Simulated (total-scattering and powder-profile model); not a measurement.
# Preferred orientation in the powder pattern of Li₃BN₂

Li₃BN₂, monoclinic, space group P2₁/c (No. 14), with a = 5.095 Å, b = 7.019 Å, c = 6.700 Å and β = 112.9° (computed by DFT). The lines were simulated for Cu Kα₁ radiation, once for crystallites that point in all directions alike and once for a sample with a preferred orientation. Lines that stand closer than their width are drawn as one, and each pattern is scaled to its own strongest.

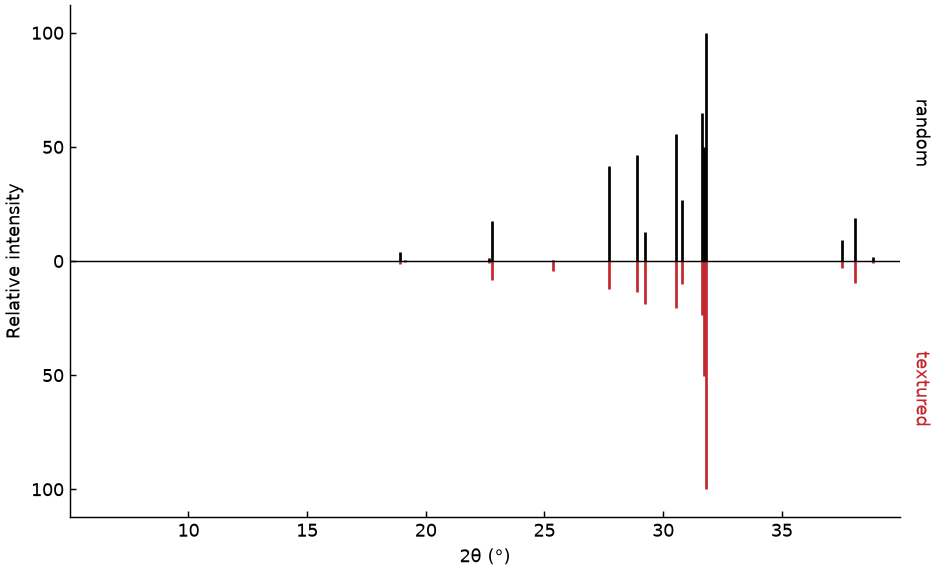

(012) at 31.6° changes most, from 65 % to 24 % of the strongest peak. The texture follows the March–Dollase function with parameter 0.5, under 1: crystallites lie mostly with (010) planes parallel to the sample's surface, as plates do, and reflections of planes near to them gain. Positions don't change, so such a pattern still fits the lattice but not the intensities that the structure alone would give. Whether Li₃BN₂ takes this structure at room conditions isn't tested here.
